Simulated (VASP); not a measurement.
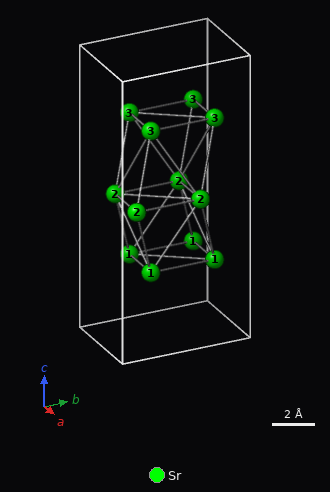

Fig. 1: The starting structure (ball-and-stick view of the 2 × 2 repeat of the cell, with the vacuum cut short, seen slightly off an axis; atoms are numbered from 1 in the order of the input).

# Run report: Sr, geometry relaxation (part 1 of 3)

- system: Sr (slab, 3 atoms in the cell)
- method: Kohn-Sham DFT of a periodic cell, PBEsol, VASP PAW PBE potentials, recommended, no spin polarisation (VASP 6.6.1)

The structure derives from an entry of the Crystallography Open Database. It belongs to a series of runs on one base structure; here: dispersion = none; the (0 0 1) slab of Sr, cut from the database cell, not relaxed.

OSZICAR
```
N       E                     dE             d eps       ncg     rms          rms(c)
DAV:   1     0.214625525169E+03    0.21463E+03   -0.12951E+04   360   0.119E+03
DAV:   2     0.192860132720E+02   -0.19534E+03   -0.19175E+03   334   0.286E+02
DAV:   3    -0.299136049031E+01   -0.22277E+02   -0.22015E+02   468   0.713E+01
DAV:   4    -0.520116878324E+01   -0.22098E+01   -0.21778E+01   477   0.185E+01
DAV:   5    -0.524902701334E+01   -0.47858E-01   -0.47735E-01   464   0.340E+00    0.206E+01
DAV:   6    -0.480496684278E+01    0.44406E+00   -0.23439E+00   413   0.526E+00    0.106E+01
DAV:   7    -0.474881235046E+01    0.56154E-01   -0.26390E-01   408   0.257E+00    0.379E+00
DAV:   8    -0.474088360340E+01    0.79287E-02   -0.81452E-02   424   0.111E+00    0.132E+00
DAV:   9    -0.474320231016E+01   -0.23187E-02   -0.79033E-02   480   0.576E-01    0.119E+00
DAV:  10    -0.473939322768E+01    0.38091E-02   -0.32193E-02   376   0.340E-01    0.609E-01
DAV:  11    -0.474117410790E+01   -0.17809E-02   -0.57801E-03   359   0.223E-01    0.145E-01
DAV:  12    -0.474139684002E+01   -0.22273E-03   -0.59346E-03   496   0.137E-01    0.179E-01
DAV:  13    -0.474162683685E+01   -0.23000E-03   -0.24107E-03   375   0.975E-02    0.623E-02
DAV:  14    -0.474166822304E+01   -0.41386E-04   -0.16963E-04   453   0.335E-02    0.316E-02
DAV:  15    -0.474170743010E+01   -0.39207E-04   -0.47100E-05   397   0.192E-02    0.394E-02
DAV:  16    -0.474160320881E+01    0.10422E-03   -0.17223E-04   330   0.330E-02    0.851E-03
DAV:  17    -0.474160429188E+01   -0.10831E-05   -0.23803E-05   364   0.119E-02    0.102E-02
DAV:  18    -0.474162697020E+01   -0.22678E-04   -0.20898E-06   322   0.512E-03    0.715E-03
DAV:  19    -0.474169977135E+01   -0.72801E-04   -0.10938E-05   274   0.107E-02    0.453E-03
DAV:  20    -0.474173292307E+01   -0.33152E-04   -0.71839E-06   258   0.114E-02    0.290E-03
DAV:  21    -0.474175587318E+01   -0.22950E-04   -0.43725E-06   236   0.700E-03    0.141E-03
DAV:  22    -0.474175782812E+01   -0.19549E-05   -0.80387E-07   234   0.320E-03    0.110E-03
DAV:  23    -0.474175809492E+01   -0.26680E-06   -0.16608E-07   215   0.191E-03
   1 F= -.47417581E+01 E0= -.47244087E+01  d E =-.474176E+01
       N       E                     dE             d eps       ncg     rms          rms(c)
DAV:   1    -0.474239310811E+01   -0.63528E-03   -0.94491E-02   304   0.173E+00    0.682E-02
DAV:   2    -0.474251606588E+01   -0.12296E-03   -0.16452E-03   310   0.212E-01    0.265E-02
DAV:   3    -0.474252467028E+01   -0.86044E-05   -0.13461E-04   477   0.376E-02    0.128E-02
DAV:   4    -0.474253276440E+01   -0.80941E-05   -0.71307E-05   413   0.249E-02    0.320E-02
DAV:   5    -0.474252521365E+01    0.75507E-05   -0.38741E-05   352   0.124E-02    0.677E-03
DAV:   6    -0.474252526684E+01   -0.53186E-07   -0.12051E-06   312   0.440E-03
   2 F= -.47425253E+01 E0= -.47251438E+01  d E =-.767172E-03
       N       E                     dE             d eps       ncg     rms          rms(c)
DAV:   1    -0.474390448700E+01   -0.13793E-02   -0.85446E-01   304   0.453E+00    0.181E-01
DAV:   2    -0.474467328353E+01   -0.76880E-03   -0.10683E-02   304   0.557E-01    0.706E-02
DAV:   3    -0.474470470781E+01   -0.31424E-04   -0.61417E-04   496   0.798E-02    0.415E-02
DAV:   4    -0.474484262024E+01   -0.13791E-03   -0.13177E-03   424   0.860E-02    0.141E-01
DAV:   5    -0.474470841682E+01    0.13420E-03   -0.57134E-04   458   0.422E-02    0.348E-02
DAV:   6    -0.474470376128E+01    0.46555E-05   -0.42297E-05   424   0.153E-02    0.631E-03
DAV:   7    -0.474470444011E+01   -0.67883E-06   -0.48739E-06   365   0.565E-03
   3 F= -.47447044E+01 E0= -.47272380E+01  d E =-.294635E-02
       N       E                     dE             d eps       ncg     rms          rms(c)
DAV:   1    -0.474544250296E+01   -0.73874E-03   -0.34220E+00   304   0.858E+00    0.365E-01
DAV:   2    -0.474836985544E+01   -0.29274E-02   -0.41338E-02   304   0.107E+00    0.134E-01
DAV:   3    -0.474860423682E+01   -0.23438E-03   -0.36239E-03   466   0.175E-01    0.140E-01
DAV:   4    -0.474858606336E+01    0.18173E-04   -0.28416E-03   421   0.128E-01    0.122E-01
DAV:   5    -0.474852741022E+01    0.58653E-04   -0.19143E-04   472   0.399E-02    0.707E-02
DAV:   6    -0.474850377671E+01    0.23634E-04   -0.14157E-04   472   0.253E-02    0.133E-02
DAV:   7    -0.474850506283E+01   -0.12861E-05   -0.15273E-05   368   0.983E-03    0.914E-03
DAV:   8    -0.474850646545E+01   -0.14026E-05   -0.31052E-06   344   0.396E-03    0.122E-02
DAV:   9    -0.474850802003E+01   -0.15546E-05   -0.77972E-06   303   0.596E-03    0.300E-03
DAV:  10    -0.474850862371E+01   -0.60367E-06   -0.41604E-07   182   0.200E-03
   4 F= -.47485086E+01 E0= -.47309367E+01  d E =-.675053E-02
       N       E                     dE             d eps       ncg     rms          rms(c)
DAV:   1    -0.474174881987E+01    0.67592E-02   -0.13727E+01   304   0.168E+01    0.741E-01
DAV:   2    -0.475316670966E+01   -0.11418E-01   -0.16105E-01   304   0.210E+00    0.263E-01
DAV:   3    -0.475450578000E+01   -0.13391E-02   -0.18564E-02   466   0.389E-01    0.368E-01
DAV:   4    -0.475367572130E+01    0.83006E-03   -0.89788E-03   402   0.183E-01    0.134E-01
DAV:   5    -0.475374835269E+01   -0.72631E-04   -0.40812E-04   581   0.654E-02    0.131E-01
DAV:   6    -0.475367083895E+01    0.77514E-04   -0.34365E-04   490   0.398E-02    0.402E-02
DAV:   7    -0.475366991735E+01    0.92161E-06   -0.63453E-05   416   0.193E-02    0.708E-03
DAV:   8    -0.475367226498E+01   -0.23476E-05   -0.56897E-06   365   0.710E-03    0.103E-02
DAV:   9    -0.475367482697E+01   -0.25620E-05   -0.77843E-07   266   0.321E-03    0.841E-03
DAV:  10    -0.475367715708E+01   -0.23301E-05   -0.42231E-06   240   0.431E-03    0.181E-03
DAV:  11    -0.475367777334E+01   -0.61627E-06   -0.14203E-07   182   0.141E-03
   5 F= -.47536778E+01 E0= -.47361742E+01  d E =-.119197E-01
       N       E                     dE             d eps       ncg     rms          rms(c)
DAV:   1    -0.470287349324E+01    0.50804E-01   -0.55454E+01   304   0.336E+01    0.148E+00
DAV:   2    -0.475157483312E+01   -0.48701E-01   -0.65716E-01   304   0.438E+00    0.542E-01
DAV:   3    -0.476205365932E+01   -0.10479E-01   -0.11555E-01   474   0.882E-01    0.120E+00
DAV:   4    -0.475204836761E+01    0.10005E-01   -0.45296E-02   399   0.434E-01    0.223E-01
DAV:   5    -0.475238923669E+01   -0.34087E-03   -0.40262E-03   552   0.181E-01    0.211E-01
DAV:   6    -0.475239928885E+01   -0.10052E-04   -0.28992E-04   508   0.663E-02    0.168E-01
DAV:   7    -0.475232434770E+01    0.74941E-04   -0.18370E-04   511   0.349E-02    0.769E-02
DAV:   8    -0.475229601066E+01    0.28337E-04   -0.23861E-04   416   0.306E-02    0.126E-02
DAV:   9    -0.475229991810E+01   -0.39074E-05   -0.14188E-05   338   0.111E-02    0.200E-02
DAV:  10    -0.475230161321E+01   -0.16951E-05   -0.13854E-06   328   0.383E-03    0.171E-02
DAV:  11    -0.475230758176E+01   -0.59685E-05   -0.18888E-05   338   0.101E-02    0.126E-02
DAV:  12    -0.475230746658E+01    0.11518E-06   -0.85130E-07   243   0.326E-03
   6 F= -.47523075E+01 E0= -.47359462E+01  d E =-.105494E-01
       N       E                     dE             d eps       ncg     rms          rms(c)
DAV:   1    -0.473293313432E+01    0.19374E-01   -0.19931E+01   304   0.204E+01    0.103E+00
DAV:   2    -0.475573971421E+01   -0.22807E-01   -0.30938E-01   304   0.271E+00    0.487E-01
DAV:   3    -0.477084767057E+01   -0.15108E-01   -0.18142E-01   480   0.962E-01    0.158E+00
DAV:   4    -0.475605968838E+01    0.14788E-01   -0.51055E-02   397   0.398E-01    0.521E-01
DAV:   5    -0.475515285806E+01    0.90683E-03   -0.79727E-03   549   0.172E-01    0.106E-01
DAV:   6    -0.475517949202E+01   -0.26634E-04   -0.58660E-04   437   0.664E-02    0.660E-02
DAV:   7    -0.475521771218E+01   -0.38220E-04   -0.14860E-04   544   0.267E-02    0.916E-02
DAV:   8    -0.475518673225E+01    0.30980E-04   -0.38885E-04   415   0.477E-02    0.230E-02
DAV:   9    -0.475518550236E+01    0.12299E-05   -0.42088E-05   345   0.174E-02    0.641E-03
DAV:  10    -0.475518585612E+01   -0.35376E-06   -0.51553E-06   334   0.518E-03
   7 F= -.47551859E+01 E0= -.47379950E+01  d E =-.134278E-01
       N       E                     dE             d eps       ncg     rms          rms(c)
DAV:   1    -0.475442703774E+01    0.75846E-03   -0.19641E+00   304   0.794E+00    0.326E-01
DAV:   2    -0.475779793451E+01   -0.33709E-02   -0.42687E-02   304   0.117E+00    0.217E-01
DAV:   3    -0.475929297522E+01   -0.14950E-02   -0.22107E-02   512   0.334E-01    0.479E-01
DAV:   4    -0.475774977134E+01    0.15432E-02   -0.80106E-03   405   0.178E-01    0.725E-02
DAV:   5    -0.475776527210E+01   -0.15501E-04   -0.46930E-04   432   0.611E-02    0.461E-02
DAV:   6    -0.475777136523E+01   -0.60931E-05   -0.30959E-05   412   0.189E-02    0.422E-02
DAV:   7    -0.475776512517E+01    0.62401E-05   -0.21792E-05   313   0.111E-02    0.146E-02
DAV:   8    -0.475776444342E+01    0.68175E-06   -0.93728E-06   338   0.689E-03
   8 F= -.47577644E+01 E0= -.47406800E+01  d E =-.257859E-02
       N       E                     dE             d eps       ncg     rms          rms(c)
DAV:   1    -0.473459789236E+01    0.23167E-01   -0.17722E+01   304   0.239E+01    0.987E-01
DAV:   2    -0.476659768311E+01   -0.32000E-01   -0.39328E-01   310   0.355E+00    0.789E-01
DAV:   3    -0.477799904207E+01   -0.11401E-01   -0.20220E-01   466   0.111E+00    0.143E+00
DAV:   4    -0.476425825364E+01    0.13741E-01   -0.57885E-02   385   0.504E-01    0.262E-01
DAV:   5    -0.476424342165E+01    0.14832E-04   -0.53085E-03   397   0.196E-01    0.137E-01
DAV:   6    -0.476429595640E+01   -0.52535E-04   -0.44528E-04   420   0.608E-02    0.126E-01
DAV:   7    -0.476429948628E+01   -0.35299E-05   -0.29562E-05   429   0.254E-02    0.964E-02
DAV:   8    -0.476425201212E+01    0.47474E-04   -0.44970E-04   407   0.427E-02    0.210E-02
DAV:   9    -0.476425337145E+01   -0.13593E-05   -0.14621E-05   396   0.129E-02    0.152E-02
DAV:  10    -0.476425537280E+01   -0.20014E-05   -0.14634E-06   338   0.434E-03    0.126E-02
DAV:  11    -0.476426092301E+01   -0.55502E-05   -0.45889E-06   311   0.634E-03    0.238E-03
DAV:  12    -0.476426207362E+01   -0.11506E-05   -0.53709E-07   212   0.252E-03    0.245E-03
DAV:  13    -0.476426621890E+01   -0.41453E-05   -0.71112E-07   240   0.210E-03    0.223E-03
DAV:  14    -0.476427101050E+01   -0.47916E-05   -0.10719E-06   256   0.186E-03    0.348E-03
DAV:  15    -0.476427345913E+01   -0.24486E-05   -0.45362E-07   231   0.159E-03    0.189E-03
DAV:  16    -0.476427502190E+01   -0.15628E-05   -0.29700E-07   222   0.923E-04    0.988E-04
DAV:  17    -0.476427649492E+01   -0.14730E-05   -0.33830E-07   226   0.984E-04    0.589E-04
DAV:  18    -0.476427671497E+01   -0.22004E-06   -0.50469E-08   167   0.537E-04
   9 F= -.47642767E+01 E0= -.47476357E+01  d E =-.909086E-02
       N       E                     dE             d eps       ncg     rms          rms(c)
DAV:   1    -0.465151132258E+01    0.11277E+00   -0.71356E+01   304   0.479E+01    0.198E+00
DAV:   2    -0.478397607852E+01   -0.13246E+00   -0.15047E+00   310   0.732E+00    0.164E+00
DAV:   3    -0.481911330295E+01   -0.35137E-01   -0.67988E-01   471   0.202E+00    0.262E+00
DAV:   4    -0.477124430995E+01    0.47869E-01   -0.16452E-01   385   0.977E-01    0.589E-01
DAV:   5    -0.477060872924E+01    0.63558E-03   -0.13940E-02   413   0.362E-01    0.250E-01
DAV:   6    -0.477094363745E+01   -0.33491E-03   -0.21757E-03   437   0.141E-01    0.249E-01
DAV:   7    -0.477088328439E+01    0.60353E-04   -0.31029E-04   383   0.850E-02    0.131E-01
DAV:   8    -0.477079458851E+01    0.88696E-04   -0.76606E-04   493   0.689E-02    0.386E-02
DAV:   9    -0.477079976552E+01   -0.51770E-05   -0.45342E-05   452   0.242E-02    0.319E-02
DAV:  10    -0.477080255476E+01   -0.27892E-05   -0.31479E-06   344   0.716E-03    0.234E-02
DAV:  11    -0.477080912923E+01   -0.65745E-05   -0.16046E-05   336   0.130E-02    0.729E-03
DAV:  12    -0.477081396716E+01   -0.48379E-05   -0.31345E-06   278   0.673E-03    0.421E-03
DAV:  13    -0.477082414027E+01   -0.10173E-04   -0.25663E-06   248   0.495E-03    0.423E-03
DAV:  14    -0.477083379247E+01   -0.96522E-05   -0.36508E-06   275   0.450E-03    0.972E-03
DAV:  15    -0.477083800752E+01   -0.42151E-05   -0.10430E-06   264   0.335E-03    0.522E-03
DAV:  16    -0.477084283013E+01   -0.48226E-05   -0.13958E-06   262   0.313E-03    0.139E-03
DAV:  17    -0.477084540283E+01   -0.25727E-05   -0.59855E-07   264   0.179E-03    0.114E-03
DAV:  18    -0.477084685259E+01   -0.14498E-05   -0.27392E-07   229   0.100E-03    0.119E-03
DAV:  19    -0.477084748716E+01   -0.63457E-06   -0.92824E-08   195   0.939E-04
  10 F= -.47708475E+01 E0= -.47554560E+01  d E =-.156616E-01
```

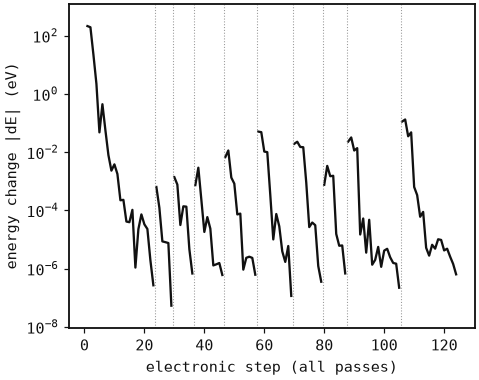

Fig. 2: Convergence of the self-consistent field: energy change |dE| against the electronic step. Each stretch between dotted lines is the SCF of one geometry step of a relaxation. The 10 ionic steps take 6 to 23 electronic steps each. The density is held fixed in the first few steps, and dE rises again when its update begins.

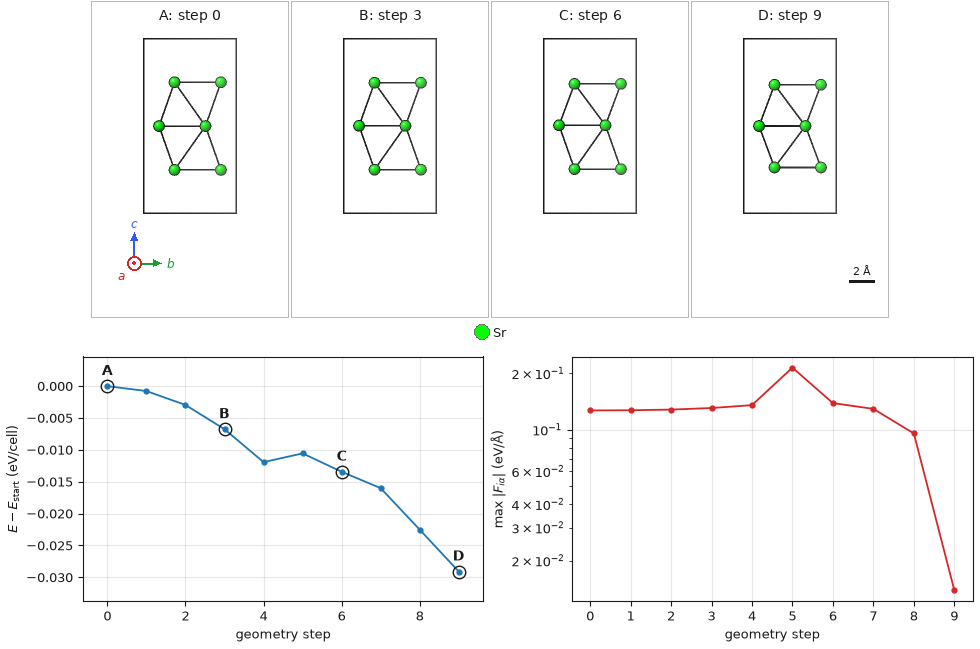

Fig. 3: Frames of the relaxation (ball-and-stick view of the 1 × 2 repeat of the cell, with the vacuum cut short, along the a axis) above the curves, on which the letters mark them (steps are counted from 0).

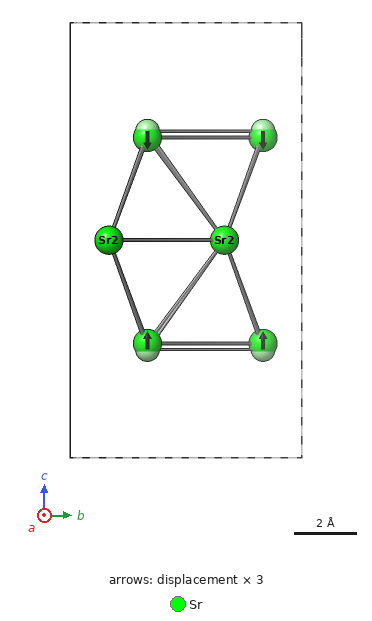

Fig. 4: Start (faint) and end (solid) with the displacements as black arrows, magnified 3 times (ball-and-stick view of the 1 × 2 repeat of the cell, with the vacuum cut short, along the a axis). The largest moves, 0.20 Å, are those of Sr1 and Sr3. The cell stays as it was. Among the contacts that change: Sr2–Sr3 4.315 → 4.149 Å, Sr1–Sr2 4.315 → 4.159 Å. The energy falls by 29.1 meV per cell of the calculation in 9 geometry steps. The largest force component goes from 0.13 to 0.014 eV/Å. (Atoms are counted from 1 in the order of the input.)

Parts of OUTCAR
```
SYSTEM = Sr
   PREC = Accurate
   ENCUT = 520
   EDIFF = 1E-6
   ISMEAR = -1
   LREAL = .False.
   LASPH = .True.
   NELM = 60
   ISIF = 2
   GGA = PS
   IBRION = 2
   NSW = 40
   EDIFFG = -0.02

 ion  position               nearest neighbor table
   1  0.333  0.667  0.340-   2 4.31   2 4.31   2 4.31
   2  0.667  0.333  0.500-   1 4.31   3 4.31   1 4.31   3 4.31   1 4.31   3 4.31
   3  0.333  0.667  0.660-   2 4.31   2 4.31   2 4.31

  LATTYP: Found a hexagonal cell.
 ALAT       =     4.3100002206
 C/A-ratio  =     5.1160090189

  Lattice vectors:

 A1 = (   4.3100002206,   0.0000000000,   0.0000000000)
 A2 = (  -2.1550001103,   3.7325696815,   0.0000000000)
 A3 = (   0.0000000000,   0.0000000000,  22.0500000000)

Analysis of symmetry for initial positions (statically):
=====================================================================
 Subroutine PRICEL returns:
 Original cell was already a primitive cell.

 Routine SETGRP: Setting up the symmetry group for a
 hexagonal supercell.

 Subroutine GETGRP returns: Found 12 space group operations
 (whereof 12 operations were pure point group operations)
 out of a pool of 24 trial point group operations.

The static configuration has the point symmetry D_3h.

Analysis of symmetry for dynamics (positions and initial velocities):
=====================================================================
 Subroutine PRICEL returns:
 Original cell was already a primitive cell.

 Routine SETGRP: Setting up the symmetry group for a
 hexagonal supercell.
```

Cost: the PBEsol relaxation behind this (3 atoms in its input) took 4.8 min of wall time on one MPI rank of Intel Xeon 6975P-C (Granite Rapids). Launch command: `mpirun -np 1 vasp_std > vasp.out`. The host was shared with other jobs.
